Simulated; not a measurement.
**Geometry relaxation of SrTiO3 (part 1 of 2)**

- system: SrTiO3 (5 atoms in the cell)
- method: DFT PBE, scalar-relativistic, plane waves, PAW, no spin polarisation

The structure derives from a Materials Project entry. Figures and captions count atoms from 1; the log counts them from 0 in places.

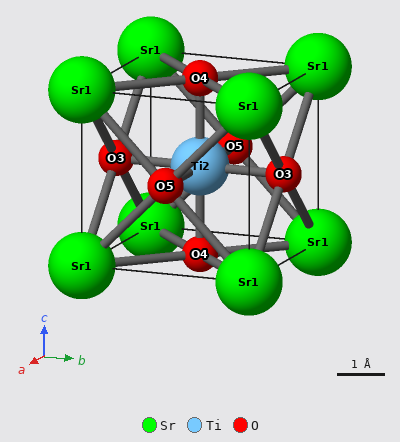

Fig. 1: The input geometry (ball-and-stick view of the cell of the calculation, seen slightly off an axis; atoms are numbered from 1 in the order of the input). An atom can appear more than once, as a periodic image.

Results in brief:

- outcome: converged
- space group (tolerance 0.01 Å): Pm-3m (221)
- electrons treated: 40
- free energy: −7754.4870 eV
- Fermi energy: 10.580 eV
- gap on the k-point mesh: 1.84 eV
- pressure: 0.01 GPa
- final volume: 61.00 Å³
- largest force (length of the vector) at the end: under 0.001 eV/Å
- final cell: a = 3.936 Å, b = 3.936 Å, c = 3.936 Å, α = 90.00°, β = 90.00°, γ = 90.00°
- hardware: 8 threads of Arm Neoverse V1, 24 GiB of memory available, shared host
- wall time: 2.9 s (CPU time 18 s)
- peak memory: 0.42 GiB

Input file:
```yaml
crystal:
  lattice:
    - [3.91270131, 0.0, 0.0]
    - [0.0, 3.91270131, 0.0]
    - [0.0, 0.0, 3.91270131]
  atoms:
    - { symbol: Sr, position: [0.0, 0.0, 0.0] }
    - { symbol: Ti, position: [0.5, 0.5, 0.5] }
    - { symbol: O, position: [0.5, 0.0, 0.5] }
    - { symbol: O, position: [0.5, 0.5, 0.0] }
    - { symbol: O, position: [0.0, 0.5, 0.5] }
basis:
  ecutwfc: 420
kpoints:
  mp_grid: { grid: [6, 6, 6] }
hamiltonian:
  xc: pbe
scf:
  occupations: { method: gaussian, width: 0.02 }
output:
  forces: true
  stress: true
  eigenvalues: true
  write_density: true
  write_potential: true
  elf: true
  volumetric_format: npy
relax:
  adjacent_minimum: "off"
  f_tol: 0.005
  max_steps: 80
  cell: { stress_tol: 0.05 }
```

Launched with:
```bash
dft run input.yaml --threads 8 --pin off --max-ram 16384MiB --backend cpu --events-out ev --progress --plain --runs-dir out
```

Log:
```
Engine: dft, aarch64-unknown-linux-gnu
Pseudopotentials: kind: paw
Pseudopotential: Sr, paw, valence charge 10, recommended cutoff 420 eV (normal), Sr.paw
Pseudopotential: Ti, paw, valence charge 12, recommended cutoff 420 eV (normal), Ti.paw
Pseudopotential: O, paw, valence charge 6, recommended cutoff 420 eV (normal), O.paw
Functional definition: PBE
  parameter kappa = 0.804
  parameter beta = 0.06672455060314922
  exchange = pbe_x(kappa = kappa, mu = beta*pi^2/3)
  correlation = pbe_c(beta = beta)
Crystal: 5 atoms, lattice volume = 59.900 Å³
Basis set: ecut = 420 eV, 1189 PW (Γ), exchange–correlation on 54×54×54 points (8 copies of the dense FFT grid, shifted against one another)
Bands: 25, of which v1, the nominal top of the filled ones, is band 20 counted from 1 (19 counted from 0)
Symmetry: 48 space group operations
Space group: Pm-3m (ITA 221), of the structure as read, at distance tolerance 3.9e-5 Å
k-points: 20 of 216
Non-local potential: Sr, projectors of the file, l = 0: 3, l = 1: 2, l = 2: 2
Non-local potential: Ti, projectors of the file, l = 0: 3, l = 1: 2, l = 2: 3, l = 3: 1
Non-local potential: O, projectors of the file, l = 0: 2, l = 1: 2, l = 2: 1
PAW form: soft (Blöchl's): semilocal exchange-correlation on the pseudo side does not see the compensation charge
PAW one-centre angular grid: Sr, 110 points (default); XC on 64 Gauss nodes
PAW one-centre angular grid: Ti, 590 points (default); XC on 64 Gauss nodes
PAW one-centre angular grid: O, 110 points (default); XC on 64 Gauss nodes
Initial density: superposition of atomic densities (neutral atoms: chi_scale 0, normalization atom), corrected by the library's trained network
Initial wavefunctions: pseudopotential atomic-orbital guess
Functional: x = pbe(κ = 0.804, μ = 0.2195149727645171), c = pbe(β = 0.06672455060314922)
SCF iter   1: F=—  HF=-7754.473884 eV  |F-HF|=—  |Δ(HF+E_count)|=         —  Δρ=1.97e-3  dr2=1.32e-3  ethr=1.77e-3  ⟨swp⟩=7.5  Hψ=2666  notcnv=0
preconditioner: auto → Resta (q_TF=auto, 2.551 Å⁻¹)  ε∞=5.6  [insulator: Δε(μ)=1.857 eV  Ē_g=12.212 eV  σ=0.020 eV  W_gap=1.00  n_scr=18 (ndim 8)  ℏωp=26.3 eV  f_vac=0.000  D(μ)=0.00/eV (n_scr^D=0)  ε∞_Penn≈5.6]
SCF iter   2: F=—  HF=-7754.476244 eV  |F-HF|=—  |Δ(HF+E_count)|=   2.36e-3  Δρ=9.18e-4  dr2=2.16e-4  ethr=3.29e-6  ⟨swp⟩=3.4  Hψ=1124  notcnv=0  defer=9
SCF iter   3: F=—  HF=-7754.476365 eV  |F-HF|=—  |Δ(HF+E_count)|=   1.21e-4  Δρ=2.31e-4  dr2=1.95e-5  ethr=5.41e-7  ⟨swp⟩=2.5  Hψ=714  notcnv=0  defer=11
SCF iter   4: F=—  HF=-7754.475755 eV  |F-HF|=—  |Δ(HF+E_count)|=   6.10e-4  Δρ=6.46e-5  dr2=2.98e-6  ethr=4.87e-8  ⟨swp⟩=2.0  Hψ=874  notcnv=0  defer=10
SCF iter   5: F=—  HF=-7754.475754 eV  |F-HF|=—  |Δ(HF+E_count)|=   2.07e-7  Δρ=2.32e-5  dr2=4.55e-7  ethr=7.46e-9  ⟨swp⟩=1.9  Hψ=512  notcnv=0  defer=10
SCF iter   6: F=-7754.475754 eV  HF=-7754.475754 eV  |F-HF|=2.94e-8  |Δ(HF+E_count)|=   4.51e-8  Δρ=5.26e-6  dr2=3.81e-8  ethr=2.50e-10  ⟨swp⟩=13.2  Hψ=3790  notcnv=0
SCF 1 converged in 6 iterations: F = -7754.475754 eV  dr2 = 3.81e-8
  greatest PAW one-centre occupation: 0.999 electrons in one spin orbital (limit 2), on the Ti atom at site 1 (counted from 0), in its partial waves of l = 0
relax step   1: F+E_penalty+E_count = -7754.47575427 eV  Δ(F+E_penalty+E_count) = +0.000e0 eV  max|allowed force component| = 1.672e-29 eV/Å  Δτ_max = 0.0000 Å  P = +3.221 GPa  Ω = 59.900 Å³  (6 SCF iters, dr2 threshold 1.00e-7 eV, accepted)
Crystal: 5 atoms, lattice volume = 60.876 Å³
Basis set: ecut = 420 eV, 1213 PW (Γ), exchange–correlation on 54×54×54 points (8 copies of the dense FFT grid, shifted against one another)
Initial density: handed on by an earlier stage of this run
Initial wavefunctions: those handed on with the density
iter 1 solved again at ethr=4.67e-6 eV; its pass at ethr=3.10e-3 eV (dr2=1.87e-3 eV) is discarded
SCF iter   1: F=—  HF=-7754.483636 eV  |F-HF|=—  |Δ(HF+E_count)|=         —  Δρ=2.09e-3  dr2=2.00e-3  ethr=4.67e-6  ⟨swp⟩=2.0  Hψ=2729  notcnv=0
preconditioner: auto → Resta (q_TF=auto, 2.544 Å⁻¹)  ε∞=5.6  [insulator: Δε(μ)=1.824 eV  Ē_g=12.105 eV  σ=0.020 eV  W_gap=1.00  n_scr=18 (ndim 8)  ℏωp=26.1 eV  f_vac=0.000  D(μ)=0.00/eV (n_scr^D=0)  ε∞_Penn≈5.6]
SCF iter   2: F=—  HF=-7754.483266 eV  |F-HF|=—  |Δ(HF+E_count)|=   3.70e-4  Δρ=6.69e-4  dr2=2.21e-4  ethr=4.67e-6  ⟨swp⟩=2.0  Hψ=785  notcnv=0
SCF iter   3: F=—  HF=-7754.482633 eV  |F-HF|=—  |Δ(HF+E_count)|=   6.33e-4  Δρ=2.43e-4  dr2=3.13e-5  ethr=5.53e-7  ⟨swp⟩=2.1  Hψ=757  notcnv=0
iter 4 did not close the SCF: its close was put off for the readings that it lacked (scf_convergence_deferred on its scf_iter line)
SCF iter   4: F=-7754.482641 eV  HF=-7754.482641 eV  |F-HF|=4.46e-7  |Δ(HF+E_count)|=   7.93e-6  Δρ=4.10e-5  dr2=4.34e-7  ethr=7.83e-8  ⟨swp⟩=3.0  Hψ=972  notcnv=0
iter 5 did not close the SCF: its close was put off for the readings that it lacked (scf_convergence_deferred on its scf_iter line)
SCF iter   5: F=-7754.482641 eV  HF=-7754.482641 eV  |F-HF|=3.94e-8  |Δ(HF+E_count)|=   5.17e-7  Δρ=7.90e-6  dr2=3.31e-8  ethr=1.09e-9  ⟨swp⟩=2.0  Hψ=759  notcnv=0
SCF iter   6: F=-7754.482641 eV  HF=-7754.482641 eV  |F-HF|=2.32e-9  |Δ(HF+E_count)|=   4.73e-8  Δρ=1.77e-6  dr2=2.30e-9  ethr=8.28e-11  ⟨swp⟩=6.6  Hψ=3178  notcnv=0
SCF 2 converged in 6 iterations: F = -7754.482641 eV  dr2 = 2.30e-9
relax step   2: F+E_penalty+E_count = -7754.48264131 eV  Δ(F+E_penalty+E_count) = -6.887e-3 eV  max|allowed force component| = 5.345e-30 eV/Å  Δτ_max = 0.0000 Å  P = +0.233 GPa  Ω = 60.876 Å³  energy of the carried Pulay correction = -3.511e-3 eV  (6 SCF iters, dr2 threshold 5.00e-7 eV, accepted)
Crystal: 5 atoms, lattice volume = 60.954 Å³
iter 1 solved again at ethr=2.95e-8 eV; its pass at ethr=3.10e-3 eV (dr2=1.18e-5 eV) is discarded
SCF iter   1: F=—  HF=-7754.483059 eV  |F-HF|=—  |Δ(HF+E_count)|=         —  Δρ=1.49e-4  dr2=9.73e-6  ethr=2.95e-8  ⟨swp⟩=2.0  Hψ=2594  notcnv=0
preconditioner: auto → Resta (q_TF=auto, 2.543 Å⁻¹)  ε∞=5.6  [insulator: Δε(μ)=1.839 eV  Ē_g=12.104 eV  σ=0.020 eV  W_gap=1.00  n_scr=18 (ndim 8)  ℏωp=26.1 eV  f_vac=0.000  D(μ)=0.00/eV (n_scr^D=0)  ε∞_Penn≈5.6]
SCF iter   2: F=—  HF=-7754.482423 eV  |F-HF|=—  |Δ(HF+E_count)|=   6.36e-4  Δρ=6.28e-5  dr2=1.93e-6  ethr=2.43e-8  ⟨swp⟩=2.0  Hψ=900  notcnv=0
SCF iter   3: F=—  HF=-7754.482422 eV  |F-HF|=—  |Δ(HF+E_count)|=   1.02e-7  Δρ=1.67e-5  dr2=1.44e-7  ethr=4.83e-9  ⟨swp⟩=2.6  Hψ=772  notcnv=0
iter 4 did not close the SCF: its close was put off for the readings that it lacked (scf_convergence_deferred on its scf_iter line)
SCF iter   4: F=-7754.482423 eV  HF=-7754.482423 eV  |F-HF|=2.04e-9  |Δ(HF+E_count)|=   4.47e-8  Δρ=5.27e-6  dr2=1.67e-8  ethr=3.60e-10  ⟨swp⟩=2.4  Hψ=760  notcnv=0
iter 5 did not close the SCF: its close was put off for the readings that it lacked (scf_convergence_deferred on its scf_iter line)
SCF iter   5: F=-7754.482423 eV  HF=-7754.482423 eV  |F-HF|=1.64e-11  |Δ(HF+E_count)|=   8.69e-9  Δρ=1.40e-6  dr2=7.38e-10  ethr=4.17e-11  ⟨swp⟩=2.0  Hψ=795  notcnv=0
SCF iter   6: F=-7754.482423 eV  HF=-7754.482423 eV  |F-HF|=1.82e-12  |Δ(HF+E_count)|=  3.04e-10  Δρ=3.36e-7  dr2=6.99e-11  ethr=1.85e-12  ⟨swp⟩=5.2  Hψ=2701  notcnv=0
SCF 3 converged in 6 iterations: F = -7754.482423 eV  dr2 = 6.99e-11
relax step   3: F+E_penalty+E_count = -7754.48242255 eV  Δ(F+E_penalty+E_count) = +2.188e-4 eV  max|allowed force component| = 6.027e-30 eV/Å  Δτ_max = 0.0000 Å  P = +0.006 GPa  Ω = 60.954 Å³  energy of the carried Pulay correction = -3.787e-3 eV  (6 SCF iters, dr2 threshold 1.36e-7 eV, accepted)
Initial wavefunctions: pseudopotential atomic-orbital guess (no wavefunctions were taken with the density)
iter 1 solved again at ethr=3.69e-7 eV; its pass at ethr=3.10e-3 eV (dr2=1.47e-4 eV) is discarded
SCF iter   1: F=—  HF=-7754.487077 eV  |F-HF|=—  |Δ(HF+E_count)|=         —  Δρ=2.93e-4  dr2=3.84e-6  ethr=3.69e-7  ⟨swp⟩=3.8  Hψ=4038  notcnv=0
preconditioner: auto → Resta (q_TF=auto, 2.543 Å⁻¹)  ε∞=5.6  [insulator: Δε(μ)=1.842 eV  Ē_g=12.105 eV  σ=0.020 eV  W_gap=1.00  n_scr=18 (ndim 8)  ℏωp=26.1 eV  f_vac=0.000  D(μ)=0.00/eV (n_scr^D=0)  ε∞_Penn≈5.6]
SCF iter   2: F=—  HF=-7754.486687 eV  |F-HF|=—  |Δ(HF+E_count)|=   3.90e-4  Δρ=1.43e-4  dr2=6.74e-7  ethr=9.61e-9  ⟨swp⟩=2.2  Hψ=906  notcnv=0
SCF iter   3: F=—  HF=-7754.486774 eV  |F-HF|=—  |Δ(HF+E_count)|=   8.71e-5  Δρ=4.16e-5  dr2=7.23e-8  ethr=1.68e-9  ⟨swp⟩=2.8  Hψ=829  notcnv=0
SCF iter   4: F=—  HF=-7754.486782 eV  |F-HF|=—  |Δ(HF+E_count)|=   7.32e-6  Δρ=1.50e-6  dr2=8.34e-10  ethr=1.81e-10  ⟨swp⟩=2.0  Hψ=800  notcnv=0
SCF iter   5: F=—  HF=-7754.486782 eV  |F-HF|=—  |Δ(HF+E_count)|=   4.99e-9  Δρ=4.40e-7  dr2=1.38e-10  ethr=2.08e-12  ⟨swp⟩=2.5  Hψ=814  notcnv=0
SCF iter   6: F=-7754.486782 eV  HF=-7754.486782 eV  |F-HF|=5.46e-12  |Δ(HF+E_count)|=  1.64e-11  Δρ=1.01e-7  dr2=4.98e-12  ethr=1.00e-12  ⟨swp⟩=6.0  Hψ=2333  notcnv=0
SCF 4 converged in 6 iterations: F = -7754.486782 eV  dr2 = 4.98e-12
relax step   4: F+E_penalty+E_count = -7754.48678168 eV  Δ(F+E_penalty+E_count) = -4.359e-3 eV  max|allowed force component| = 1.232e-29 eV/Å  Δτ_max = 0.0000 Å  P = +0.127 GPa  Ω = 60.954 Å³  stress off target by 1.27e-1 GPa  SCF on the basis re-selected at this cell (its energy is not comparable with the rows above)  (6 SCF iters)
basis re-selected at this cell: Δ(F+E_penalty+E_count) = -4.359e-3 eV, ΔP = +0.122 GPa vs the last step (what re-selecting the basis moved, of the pressure what is left beyond the Pulay correction that the steps carried, after the strain that the cell walked since its last selection, with what the two solves' SCF thresholds leave and, on support functions, any second-order correction that the steps lacked; it is no measure of the basis error at this ecutwfc). This SCF's stress stands 1.27e-1 GPa from its target on what of the cell is left free (relax.cell.stress_tol is 5.00e-2 GPa) and its largest allowed force component is 1.23e-29 eV/Å (relax.f_tol is 5.00e-3 eV/Å): not within both, so this SCF does not close the relaxation
Crystal: 5 atoms, lattice volume = 60.997 Å³
iter 1 solved again at ethr=8.16e-9 eV; its pass at ethr=3.10e-3 eV (dr2=3.26e-6 eV) is discarded
SCF iter   1: F=—  HF=-7754.487289 eV  |F-HF|=—  |Δ(HF+E_count)|=         —  Δρ=7.92e-5  dr2=2.59e-6  ethr=8.16e-9  ⟨swp⟩=2.0  Hψ=2594  notcnv=0
preconditioner: auto → Resta (q_TF=auto, 2.543 Å⁻¹)  ε∞=5.6  [insulator: Δε(μ)=1.840 eV  Ē_g=12.099 eV  σ=0.020 eV  W_gap=1.00  n_scr=18 (ndim 8)  ℏωp=26.0 eV  f_vac=0.000  D(μ)=0.00/eV (n_scr^D=0)  ε∞_Penn≈5.6]
SCF iter   2: F=—  HF=-7754.486645 eV  |F-HF|=—  |Δ(HF+E_count)|=   6.44e-4  Δρ=3.99e-5  dr2=7.70e-7  ethr=6.48e-9  ⟨swp⟩=2.2  Hψ=905  notcnv=0
SCF iter   3: F=—  HF=-7754.486645 eV  |F-HF|=—  |Δ(HF+E_count)|=   5.85e-8  Δρ=1.01e-5  dr2=5.06e-8  ethr=1.93e-9  ⟨swp⟩=2.3  Hψ=719  notcnv=0
iter 4 did not close the SCF: its close was put off for the readings that it lacked (scf_convergence_deferred on its scf_iter line)
SCF iter   4: F=-7754.486645 eV  HF=-7754.486645 eV  |F-HF|=3.38e-9  |Δ(HF+E_count)|=   9.09e-9  Δρ=4.60e-6  dr2=1.31e-8  ethr=1.26e-10  ⟨swp⟩=2.0  Hψ=675  notcnv=0
iter 5 did not close the SCF: its close was put off for the readings that it lacked (scf_convergence_deferred on its scf_iter line)
SCF iter   5: F=-7754.486645 eV  HF=-7754.486645 eV  |F-HF|=6.09e-11  |Δ(HF+E_count)|=   2.80e-9  Δρ=1.05e-6  dr2=3.19e-10  ethr=3.27e-11  ⟨swp⟩=2.1  Hψ=802  notcnv=0
SCF iter   6: F=-7754.486645 eV  HF=-7754.486645 eV  |F-HF|=1.82e-12  |Δ(HF+E_count)|=  1.75e-10  Δρ=2.50e-7  dr2=3.25e-11  ethr=1.00e-12  ⟨swp⟩=5.0  Hψ=2652  notcnv=0
SCF 5 converged in 6 iterations: F = -7754.486645 eV  dr2 = 3.25e-11
relax step   5: F+E_penalty+E_count = -7754.48664542 eV  Δ(F+E_penalty+E_count) = +1.363e-4 eV  max|allowed force component| = 3.881e-29 eV/Å  Δτ_max = 0.0000 Å  P = +0.004 GPa  Ω = 60.997 Å³  energy of the carried Pulay correction = -1.540e-4 eV  (6 SCF iters, accepted)
iter 1 solved again at ethr=3.59e-7 eV; its pass at ethr=3.10e-3 eV (dr2=1.43e-4 eV) is discarded
SCF iter   1: F=—  HF=-7754.487684 eV  |F-HF|=—  |Δ(HF+E_count)|=         —  Δρ=3.77e-5  dr2=3.40e-7  ethr=3.59e-7  ⟨swp⟩=3.8  Hψ=4040  notcnv=0
preconditioner: auto → Resta (q_TF=auto, 2.543 Å⁻¹)  ε∞=5.6  [insulator: Δε(μ)=1.841 eV  Ē_g=12.100 eV  σ=0.020 eV  W_gap=1.00  n_scr=18 (ndim 8)  ℏωp=26.0 eV  f_vac=0.000  D(μ)=0.00/eV (n_scr^D=0)  ε∞_Penn≈5.6]
SCF iter   2: F=—  HF=-7754.487046 eV  |F-HF|=—  |Δ(HF+E_count)|=   6.37e-4  Δρ=1.58e-5  dr2=4.88e-8  ethr=8.49e-10  ⟨swp⟩=3.0  Hψ=1025  notcnv=0
SCF iter   3: F=—  HF=-7754.487047 eV  |F-HF|=—  |Δ(HF+E_count)|=   2.12e-7  Δρ=1.07e-5  dr2=2.26e-8  ethr=1.22e-10  ⟨swp⟩=1.1  Hψ=501  notcnv=0
SCF iter   4: F=—  HF=-7754.487047 eV  |F-HF|=—  |Δ(HF+E_count)|=   1.78e-7  Δρ=6.02e-7  dr2=1.49e-10  ethr=5.65e-11  ⟨swp⟩=2.0  Hψ=776  notcnv=0
SCF iter   5: F=—  HF=-7754.487047 eV  |F-HF|=—  |Δ(HF+E_count)|=  3.37e-11  Δρ=3.13e-7  dr2=5.26e-11  ethr=1.00e-12  ⟨swp⟩=1.4  Hψ=551  notcnv=0
SCF iter   6: F=-7754.487047 eV  HF=-7754.487047 eV  |F-HF|=5.46e-12  |Δ(HF+E_count)|=  2.91e-11  Δρ=1.25e-7  dr2=6.19e-12  ethr=1.00e-12  ⟨swp⟩=6.0  Hψ=2253  notcnv=0
SCF 6 converged in 6 iterations: F = -7754.487047 eV  dr2 = 6.19e-12
relax step   6: F+E_penalty+E_count = -7754.48704685 eV  Δ(F+E_penalty+E_count) = -4.014e-4 eV  max|allowed force component| = 3.692e-29 eV/Å  Δτ_max = 0.0000 Å  P = +0.006 GPa  Ω = 60.997 Å³  stress off target by 5.59e-3 GPa  SCF on the basis re-selected at this cell (its energy is not comparable with the rows above)  (6 SCF iters)
```
